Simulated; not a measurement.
# CH₅FN₂OSi: a spread of methods and bases, part 2 of 2

Gaussian basis; the settings change from run to run. The steps go on from the part before.

## Step 7: PBE0-DH/aug-pcseg-2

This run has atoms shaken by 0.08 Å.

File in.yaml:

```yaml
crystal:
  periodic: [false, false, false]
  atoms:
    - {symbol: N, position_ang: [-0.053645, -1.395628, -1.562604]}
    - {symbol: C, position_ang: [0.590106, -0.845026, -0.757453]}
    - {symbol: Si, position_ang: [-0.056625, 0.785014, 0.211238]}
    - {symbol: N, position_ang: [-0.031396, 0.520148, 1.919110]}
    - {symbol: O, position_ang: [-1.694302, 0.708565, -0.501362]}
    - {symbol: F, position_ang: [0.878296, 1.982917, 0.107208]}
    - {symbol: H, position_ang: [0.453087, -1.920783, -2.156560]}
    - {symbol: H, position_ang: [1.779897, -1.102049, -0.479418]}
    - {symbol: H, position_ang: [-0.831564, 0.082997, 2.183323]}
    - {symbol: H, position_ang: [0.580109, 0.950566, 2.407603]}
    - {symbol: H, position_ang: [-1.529248, 0.333587, -1.093238]}
basis:
  gaussian: {orbitals: aug-pcseg-2}
hamiltonian: {xc: {name: PBE0-DH}}
output: {forces: true}
```

Started as:

```sh
dft run in.yaml --threads 4 --pin off --events-out ev --progress --plain --max-ram 10444MiB
```

The log of the run, shortened:

```text
Functional definition: PBE0-DH
  name "PBE0-DH"
  cite "Brémond & Adamo, J. Chem. Phys. 135, 024106 (2011) doi:10.1063/1.3604569"
  cite "Perdew, Burke & Ernzerhof, Phys. Rev. Lett. 77, 3865 (1996) doi:10.1103/PhysRevLett.77.3865"
[...]
2446 factors; integrals over basis functions are off by at most 1.1e-3 eV
[...]
mean field -16724.43122661 eV, -614.6115113514 hartree, gradient 8.1e-6 eV, S^2 0.000000; 0 other end points of the search recorded, 0 dependent functions left out
10 core orbitals not correlated: weight in the atoms' cores, before any rotation towards them, 1.000 or more for the frozen orbitals, at most 0.000 for the correlated occupied ones
reference -16724.43126342 eV, -614.6115127039 hartree; 18, 18 occupied and 367, 367 virtual orbitals, 2446 factors
second order -38.07707605 eV of doubles, -0.00000000 eV of singles
[...]
Atom 1 at     0.590106    -0.845026    -0.757453 Å, force     7.123989     5.463501     7.279962 eV/Å
Atom 2 at    -0.056625     0.785014     0.211238 Å, force    -3.610186    -4.468672     0.530949 eV/Å
Atom 3 at    -0.031396     0.520148     1.919110 Å, force    -3.223298    -2.004602    -7.691382 eV/Å
Atom 4 at    -1.694302     0.708565    -0.501362 Å, force    -3.181381    17.297673    27.344985 eV/Å
Atom 5 at     0.878296     1.982917     0.107208 Å, force     1.238610     1.934855    -1.106618 eV/Å
Atom 6 at     0.453087    -1.920783    -2.156560 Å, force     1.709583    -3.209840    -2.147262 eV/Å
Atom 7 at     1.779897    -1.102049    -0.479418 Å, force    -2.543371     0.423380    -0.956443 eV/Å
Atom 8 at    -0.831564     0.082997     2.183323 Å, force    -1.982593    -1.202968     2.114986 eV/Å
Atom 9 at     0.580109     0.950566     2.407603 Å, force     4.335024     3.267606     4.732981 eV/Å
Atom 10 at    -1.529248     0.333587    -1.093238 Å, force     6.154056   -16.627716   -26.140246 eV/Å
Dipole moment:     0.447087    -0.178881     0.116420 e Å
```

It took 58 s on 4 threads of Arm Neoverse V1, shared host; peak memory 2.3 GiB.

Largest force 32.513 eV/Å, dipole 2.38 D.

## Step 8: BHLYP/6-31++G**

Options: D3(BJ) with three-body dispersion, high accuracy, the search for lower states set to light.

File in.yaml:

```yaml
crystal:
  periodic: [false, false, false]
  atoms:
    - {symbol: N, position_ang: [0.007319, -1.235786, -1.699621]}
    - {symbol: C, position_ang: [0.734896, -0.734203, -0.783530]}
    - {symbol: Si, position_ang: [-0.058870, 0.657138, 0.209726]}
    - {symbol: N, position_ang: [-0.118537, 0.453597, 1.883226]}
    - {symbol: O, position_ang: [-1.553556, 0.774541, -0.410219]}
    - {symbol: F, position_ang: [0.860093, 1.936953, -0.044165]}
    - {symbol: H, position_ang: [0.477222, -1.984327, -2.211736]}
    - {symbol: H, position_ang: [1.755258, -1.095243, -0.591969]}
    - {symbol: H, position_ang: [-0.922845, 0.066953, 2.344630]}
    - {symbol: H, position_ang: [0.525826, 0.897470, 2.513157]}
    - {symbol: H, position_ang: [-1.641507, 0.205907, -1.188798]}
basis:
  gaussian: {orbitals: "6-31++G**"}
hamiltonian: {xc: {name: BHLYP}, dispersion: d3bjatm}
accuracy: high
scf: {lower_state_search: light}
```

Same command.

The log of the run:

```text
Functional definition: BHLYP
  name "BHLYP"
  cite "Becke, J. Chem. Phys. 98, 1372 (1993) doi:10.1063/1.464304"
  cite "Becke, Phys. Rev. A 38, 3098 (1988) doi:10.1103/PhysRevA.38.3098"
  cite "Lee, Yang & Parr, Phys. Rev. B 37, 785 (1988) doi:10.1103/PhysRevB.37.785"
  parameter a = 0.5
  exchange = (1 - a)*b88_x + a*exact_x
  correlation = lyp_c
3125 factors; integrals over basis functions are off by at most 3.9e-9 eV
mean field evaluation 1: about -16728.1437 eV, gradient 7.8e1 eV
mean field evaluation 2: about -16727.0053 eV, gradient 8.1e1 eV
mean field evaluation 4: about -16738.9612 eV, gradient 3.3e0 eV
mean field evaluation 8: about -16739.3174 eV, gradient 2.8e-1 eV
mean field evaluation 16: about -16739.3176 eV, gradient 2.8e-4 eV
mean field -16739.31763515 eV, -615.1585767749 hartree, gradient 6.6e-8 eV, S^2 0.000000; 0 other end points of the search recorded, 0 dependent functions left out
reference -16739.31767046 eV, -615.1585780725 hartree; 28, 28 occupied and 120, 120 virtual orbitals, 3125 factors
Total energy: -16739.64542590 eV, -615.1706228625 hartree
```

It took 7.5 s on 4 threads of Arm Neoverse V1, shared host; peak memory 0.75 GiB.

## Step 9: B2PLYP/ANO-RCC-VTZP

Options: charge +1, multiplicity 2, atoms shaken by 0.08 Å.

File in.yaml:

```yaml
crystal:
  periodic: [false, false, false]
  atoms:
    - {symbol: N, position_ang: [-0.202535, -1.236565, -1.766719]}
    - {symbol: C, position_ang: [0.849052, -0.772693, -0.895348]}
    - {symbol: Si, position_ang: [-0.065501, 0.645803, 0.195974]}
    - {symbol: N, position_ang: [-0.148568, 0.351509, 2.034164]}
    - {symbol: O, position_ang: [-1.428663, 0.831974, -0.290578]}
    - {symbol: F, position_ang: [0.834678, 1.876935, -0.054679]}
    - {symbol: H, position_ang: [0.434675, -2.031330, -2.361934]}
    - {symbol: H, position_ang: [1.750557, -1.152781, -0.600672]}
    - {symbol: H, position_ang: [-0.878688, 0.140132, 2.314672]}
    - {symbol: H, position_ang: [0.449749, 0.930910, 2.486630]}
    - {symbol: H, position_ang: [-1.659957, 0.184889, -1.224717]}
basis:
  gaussian: {orbitals: ANO-RCC-VTZP}
total_charge: 1
magnetization: {spin_polarized: true, initial_magnetization: 1}
hamiltonian: {xc: {name: B2PLYP}}
```

Launched as before.

The log of the run, shortened:

```text
Functional definition: B2PLYP
  name "B2PLYP"
  cite "Grimme, J. Chem. Phys. 124, 034108 (2006) doi:10.1063/1.2148954"
  cite "Becke, Phys. Rev. A 38, 3098 (1988) doi:10.1103/PhysRevA.38.3098"
  cite "Lee, Yang & Parr, Phys. Rev. B 37, 785 (1988) doi:10.1103/PhysRevB.37.785"
[...]
1511 factors; integrals over basis functions are off by at most 8.3e-4 eV
[...]
mean field -16736.88520585 eV, -615.0691866468 hartree, gradient 1.8e-6 eV, S^2 0.893291; 5 other end points of the search recorded, 0 dependent functions left out
10 core orbitals not correlated: weight in the atoms' cores, before any rotation towards them, 1.000 or more for the frozen orbitals, at most 0.000 for the correlated occupied ones
reference -16736.88539538 eV, -615.0691936117 hartree; 18, 17 occupied and 226, 227 virtual orbitals, 1511 factors
second order -37.86142286 eV of doubles, -0.00000000 eV of singles
Total energy: -16747.10797955 eV, -615.4448666509 hartree
Relativity: scalar
```

Wall time 53 s (4 threads of Arm Neoverse V1, shared host); peak memory 1.4 GiB.

⟨S²⟩ 0.893. The spin excess of 0.14 shows a contaminated determinant.

## Step 10: B2PLYP/6-31G

This run has multiplicity 3, high accuracy, the search for lower states set to light.

File in.yaml:

```yaml
crystal:
  periodic: [false, false, false]
  atoms:
    - {symbol: N, position_ang: [0.007319, -1.235786, -1.699621]}
    - {symbol: C, position_ang: [0.734896, -0.734203, -0.783530]}
    - {symbol: Si, position_ang: [-0.058870, 0.657138, 0.209726]}
    - {symbol: N, position_ang: [-0.118537, 0.453597, 1.883226]}
    - {symbol: O, position_ang: [-1.553556, 0.774541, -0.410219]}
    - {symbol: F, position_ang: [0.860093, 1.936953, -0.044165]}
    - {symbol: H, position_ang: [0.477222, -1.984327, -2.211736]}
    - {symbol: H, position_ang: [1.755258, -1.095243, -0.591969]}
    - {symbol: H, position_ang: [-0.922845, 0.066953, 2.344630]}
    - {symbol: H, position_ang: [0.525826, 0.897470, 2.513157]}
    - {symbol: H, position_ang: [-1.641507, 0.205907, -1.188798]}
basis:
  gaussian: {orbitals: 6-31G}
magnetization: {spin_polarized: true, initial_magnetization: 2}
hamiltonian: {xc: {name: B2PLYP}}
accuracy: high
scf: {lower_state_search: light}
output: {forces: true}
```

Launched as before.

The log of the run, shortened:

```text
Functional definition: B2PLYP
  name "B2PLYP"
  cite "Grimme, J. Chem. Phys. 124, 034108 (2006) doi:10.1063/1.2148954"
  cite "Becke, Phys. Rev. A 38, 3098 (1988) doi:10.1103/PhysRevA.38.3098"
  cite "Lee, Yang & Parr, Phys. Rev. B 37, 785 (1988) doi:10.1103/PhysRevB.37.785"
[...]
1737 factors; integrals over basis functions are off by at most 4.4e-9 eV
[...]
mean field -16714.59759378 eV, -614.2501320104 hartree, gradient 8.5e-8 eV, S^2 2.008526; 2 other end points of the search recorded, 0 dependent functions left out
10 core orbitals not correlated: weight in the atoms' cores, before any rotation towards them, 1.000 or more for the frozen orbitals, at most 0.000 for the correlated occupied ones
reference -16714.59761960 eV, -614.2501329589 hartree; 19, 17 occupied and 39, 41 virtual orbitals, 1737 factors
second order -19.38674301 eV of doubles, -0.00000000 eV of singles
[...]
Atom 1 at     0.734896    -0.734203    -0.783530 Å, force     1.160507     2.865930     3.720613 eV/Å
Atom 2 at    -0.058870     0.657138     0.209726 Å, force     1.794561    -2.794545     0.828568 eV/Å
Atom 3 at    -0.118537     0.453597     1.883226 Å, force    -0.204980     0.283023     1.527522 eV/Å
Atom 4 at    -1.553556     0.774541    -0.410219 Å, force    -2.456844    -0.058200    -1.140127 eV/Å
Atom 5 at     0.860093     1.936953    -0.044165 Å, force     1.973963     3.066535    -0.401514 eV/Å
Atom 6 at     0.477222    -1.984327    -2.211736 Å, force    -1.754633    -0.231203    -1.306246 eV/Å
Atom 7 at     1.755258    -1.095243    -0.591969 Å, force    -0.285048     0.199823     0.088568 eV/Å
Atom 8 at    -0.922845     0.066953     2.344630 Å, force    -0.104352    -0.194748     0.036671 eV/Å
Atom 9 at     0.525826     0.897470     2.513157 Å, force     0.180075     0.022699     0.124471 eV/Å
Atom 10 at    -1.641507     0.205907    -1.188798 Å, force    -0.906651     0.123098    -0.511172 eV/Å
Dipole moment:     0.195359    -0.745519     0.059363 e Å
```

Run time: 16 s. Hardware: 4 threads of Arm Neoverse V1, shared host; peak memory 0.39 GiB.

Largest force 4.838 eV/Å, dipole 3.71 D, ⟨S²⟩ 2.009.

## Step 11: The runs in one table

| level | charge | multiplicity | geometry | functions | energy (eV) | time |
| --- | --- | --- | --- | --- | --- | --- |
| RPBE/aug-cc-pVDZ | 0 | 1 | relaxed | 187 | -16744.306 | 9.5 s |
| B97M-V/def2-SVPD | 0 | 1 | shaken, point charge | 170 | -16728.960 | 12 s |
| RPA/6-31G | -1 | 2 | relaxed | 68 | -16691.413 | 0.8 s |
| PBEsol/def2-mTZVPP | 0 | 1 | relaxed | 167 | -16688.577 | 1.8 s |
| B2GP-PLYP/cc-pVDZ | 1 | 2 | relaxed, point charge | 113 | -16721.316 | 54 s |
| PBE0-DH/aug-pcseg-2 | 0 | 1 | shaken | 395 | -16729.191 | 58 s |
| BHLYP/6-31++G** | 0 | 1 | relaxed | 148 | -16739.645 | 7.5 s |
| B2PLYP/ANO-RCC-VTZP | 1 | 2 | shaken | 254 | -16747.108 | 53 s |
| B2PLYP/6-31G | 0 | 3 | relaxed | 68 | -16719.832 | 16 s |

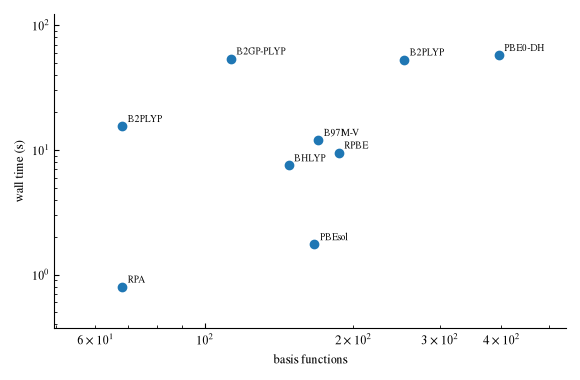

Wall time against the number of basis functions (shared host).

## Step 12: Outcome

The summary covers parts 1 to 2.

| quantity | value |
| --- | --- |
| runs | 9 |
| quickest | RPA/6-31G, 0.8 s |
| slowest | PBE0-DH/aug-pcseg-2, 58 s |
| spread of total energies, same state and geometry | 55.7 eV |

What this shows: PBE0-DH/aug-pcseg-2 took 72 times as long as RPA/6-31G. The jobs differ in tasks and options as well as level. Total energies at one charge and spin differ by 56 eV between levels, so only differences within one level mean anything. At the PBE0-D4/def2-TZVP geometry and in the same state, the sound runs without point charges leave forces up to 0.77 eV/Å (PBEsol/def2-mTZVPP), against 32.5 eV/Å where the atoms were moved.
